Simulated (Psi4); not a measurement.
**CClF3 (SMILES FC(F)(F)Cl) at TPSS/def2-SVPD**

What is the vertical ionisation energy of CClF3 at TPSS/def2-SVPD? 

The results are computed with Psi4 1.11.

3 further runs of the same task are left out: 3 that didn't finish.

**The experiment to reproduce.**

NIST CCCBDB quotes, for the gas: dipole moment 0.5 D.

The runs below are set against these values where they give the same quantity.

### 1 Starting point

The species is CClF3 (5 atoms), meant as a singlet with charge 0. SMILES: `FC(F)(F)Cl`. The shape is that of a PBE0-D4/def2-TZVP optimisation.

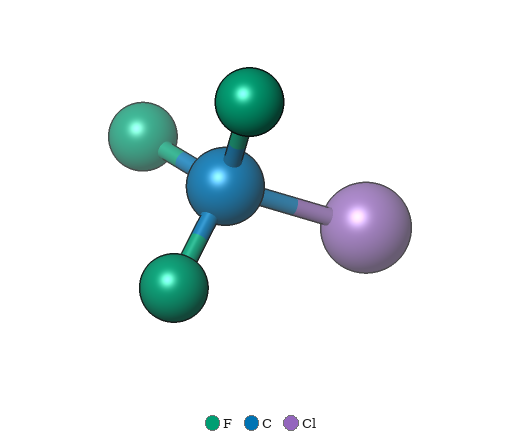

Viewed from a chosen angle; fluorine teal, carbon blue, chlorine purple.

### 2 Energy and gradient at TPSS/def2-SVPD

File input.dat:

```
memory 1600 MB

molecule mol {
  0 1
  F      0.213700     0.019100     1.326100
  C     -0.002200    -0.082500     0.026100
  F     -1.249600    -0.474600    -0.167100
  F      0.811700    -0.999000    -0.468500
  Cl     0.276300     1.463300    -0.758000
  units angstrom
  symmetry c1
}

set basis def2-SVPD
set puream true
set e_convergence 1e-09
set d_convergence 1e-08
set scf_type pk
set dft_radial_points 99
set dft_spherical_points 590

e, wfn = gradient('tpss', return_wfn=True)
```

The run is started by

```console
$ psi4 -n 1 input.dat output.dat
```

output.dat:

```text
[...]
  Running in c1 symmetry.
[...]
  Nuclear repulsion =  251.228625177234051
[...]
  Multiplicity = 1
[...]
  Nalpha       = 25
  Nbeta        = 25
[...]
    Number of basis functions: 116
[...]
   @RKS iter   1:  -797.42489652979248    1.47155e-01   4.35677e-03 DIIS/ADIIS
[...]
   @RKS iter  11:  -797.50440222432383   -1.47793e-12   2.08071e-09 DIIS
[...]
    Orbital Energies [Eh]
    ---------------------
    Doubly Occupied:
       1A   -101.022906     2A    -24.495505     3A    -24.495494
       4A    -24.495483     5A    -10.318311     6A     -9.293937
       7A     -7.082186     8A     -7.069840     9A     -7.069840
      10A     -1.271977    11A     -1.177618    12A     -1.177597
      13A     -0.842498    14A     -0.660263    15A     -0.584842
      16A     -0.584835    17A     -0.553077    18A     -0.452570
      19A     -0.452567    20A     -0.419598    21A     -0.419590
      22A     -0.392585    23A     -0.390548    24A     -0.321897
      25A     -0.321895
[...]
  @RKS Final Energy:  -797.50440222432383
   => Energetics <=
    Nuclear Repulsion Energy =            251.2286251772340506
    One-Electron Energy =               -1602.3707975035670188
    Two-Electron Energy =                 618.6740031529454882
    DFT Exchange-Correlation Energy =     -65.0362330509364170
    Empirical Dispersion Energy =           0.0000000000000000
    VV10 Nonlocal Energy =                  0.0000000000000000
    Total Energy =                       -797.5044022243238260
[...]
 Multipole Moments:
 ------------------------------------------------------------------------------------
     Multipole            Electronic (a.u.)      Nuclear  (a.u.)        Total (a.u.)
 ------------------------------------------------------------------------------------
 L = 1.  Multiply by 2.5417464519 to convert [e a0] to [Debye]
 Dipole X            :         -0.1376278            0.1522480            0.0146202
 Dipole Y            :         -0.7640648            0.8448433            0.0807786
 Dipole Z            :          0.3876370           -0.4285312           -0.0408942
 Magnitude           :                                                    0.0917129
[...]
  -Total Gradient:
     Atom            X                  Y                   Z
    ------   -----------------  -----------------  -----------------
       1       -0.003211238044    -0.002043929625    -0.018448700399
       2       -0.000421766886    -0.002467042509     0.001276082406
       3        0.017856601530     0.005071478152     0.003078456500
       4       -0.011826612577     0.012616705410     0.007389115245
       5       -0.002382149454    -0.013177017650     0.006685378514
[...]
```

It took 63 s on 1 thread of Intel Xeon Platinum 8375C at 2.90GHz (Ice Lake), shared host; peak memory 0.67 GiB.

### 3 The doublet cation at the same level

File cclf3.xyz:

```xyz
5
CClF3
F      0.213700     0.019100     1.326100
C     -0.002200    -0.082500     0.026100
F     -1.249600    -0.474600    -0.167100
F      0.811700    -0.999000    -0.468500
Cl     0.276300     1.463300    -0.758000
```

File cclf3_ase.py:

```python
import numpy as np
from ase.calculators.psi4 import Psi4
from ase.io import read

atoms = read('cclf3.xyz')
calc = Psi4(atoms=atoms, method='tpss', basis='def2-SVPD', memory='1600MB', num_threads=1, charge=1, multiplicity=2, label='calc', reference='uks')
calc.psi4.set_options({'puream': True, 'e_convergence': 1e-09, 'd_convergence': 1e-08, 'scf_type': 'pk', 'dft_radial_points': 99, 'dft_spherical_points': 590, 'maxiter': 100})
atoms.calc = calc

forces = atoms.get_forces()
print(f'energy: {atoms.get_potential_energy():.6f} eV')
print('forces / eV A^-1')
print(np.round(forces, 5))
```

The run is started by

```console
$ python cclf3_ase.py
```

calc.dat:

```text
[...]
  Running in c1 symmetry.
[...]
  Nuclear repulsion =  251.228625177234051
[...]
  Multiplicity = 2
[...]
  Nalpha       = 25
  Nbeta        = 24
[...]
    Number of basis functions: 116
[...]
   @UKS iter   1:  -796.93194746011443    6.40104e-01   4.52773e-03 ADIIS/DIIS
[...]
   @UKS iter  30:  -797.03719655576242   -7.61702e-12   7.62928e-09 DIIS
[...]
   @S^2 Observed:                7.523347953E-01
[...]
    Orbital Energies [Eh]
    ---------------------
    Alpha Occupied:
       1A   -101.398066     2A    -24.767229     3A    -24.745708
       4A    -24.745696     5A    -10.581766     6A     -9.664172
       7A     -7.455258     8A     -7.447279     9A     -7.434724
      10A     -1.524922    11A     -1.433874    12A     -1.422664
      13A     -1.181892    14A     -0.917625    15A     -0.838124
      16A     -0.833843    17A     -0.827817    18A     -0.713715
      19A     -0.700879    20A     -0.688396    21A     -0.672410
      22A     -0.670007    23A     -0.654863    24A     -0.634567
      25A     -0.626529
    Alpha Virtual:
[...]
  @UKS Final Energy:  -797.03719655576242
   => Energetics <=
    Nuclear Repulsion Energy =            251.2286251772340506
    One-Electron Energy =               -1588.1062762754961568
    Two-Electron Energy =                 604.4838004889109015
    DFT Exchange-Correlation Energy =     -64.6433459464112303
    Empirical Dispersion Energy =           0.0000000000000000
    VV10 Nonlocal Energy =                  0.0000000000000000
    Total Energy =                       -797.0371965557624208
[...]
 Multipole Moments:
 ------------------------------------------------------------------------------------
     Multipole            Electronic (a.u.)      Nuclear  (a.u.)        Total (a.u.)
 ------------------------------------------------------------------------------------
 L = 1.  Multiply by 2.5417464519 to convert [e a0] to [Debye]
 Dipole X            :         -0.0176277            0.1522480            0.1346203
 Dipole Y            :          0.2767793            0.8448433            1.1216226
 Dipole Z            :         -0.1628373           -0.4285312           -0.5913685
 Magnitude           :                                                    1.2750986
[...]
  -Total Gradient:
     Atom            X                  Y                   Z
    ------   -----------------  -----------------  -----------------
       1       -0.002578188270    -0.013633820288     0.000969172760
       2       -0.000012857938     0.065322418670    -0.037042783869
       3        0.008818324066    -0.014363948167     0.011092327019
       4       -0.005318199957    -0.008974365227     0.009172387960
       5       -0.000892819952    -0.028353339993     0.015789140009
[...]
```

Standard output:

```text
energy: -21688.486831 eV
forces / eV A^-1
[[ 1.32580e-01  7.01080e-01 -4.98400e-02]
 [ 6.60000e-04 -3.35901e+00  1.90482e+00]
 [-4.53460e-01  7.38620e-01 -5.70390e-01]
 [ 2.73470e-01  4.61480e-01 -4.71660e-01]
 [ 4.59100e-02  1.45799e+00 -8.11910e-01]]
```

It took 4.1 min on 1 thread of Intel Xeon Platinum 8375C at 2.90GHz (Ice Lake), shared host; peak memory 0.69 GiB.

### 4 Results

At TPSS/def2-SVPD:

| quantity | value |
| --- | --- |
| singlet CClF3: total energy | -797.50440 Eh |
| singlet CClF3: dipole moment | 0.23 D |
| singlet CClF3: HOMO energy | -8.76 eV |
| singlet CClF3: LUMO energy | -1.14 eV |
| singlet CClF3: HOMO–LUMO gap | 7.62 eV |
| singlet CClF3: largest force on an atom | 0.969 eV/Å |
| doublet cation: total energy | -797.03720 Eh |
| doublet cation: HOMO energy (highest over α and β) | -16.80 eV |
| doublet cation: LUMO energy (lowest over α and β) | -16.53 eV |
| doublet cation: ⟨S²⟩ | 0.752 |
| doublet cation: largest force on an atom | 3.862 eV/Å |
| vertical ionisation energy (to the doublet cation) | 12.713 eV |

In words: Removing an electron at fixed nuclei costs 12.71 eV (1227 kJ/mol). The largest force (singlet CClF3) is 0.97 eV/Å: the shape isn't a stationary point for this species at this level. The negative HOMO energy of the first species, 8.76 eV, lies 3.95 eV below that difference. At TPSS/def2-SVPD: The measured dipole moment is 0.50 D (NIST CCCBDB); the computed value is 0.27 D (53 %) too low.
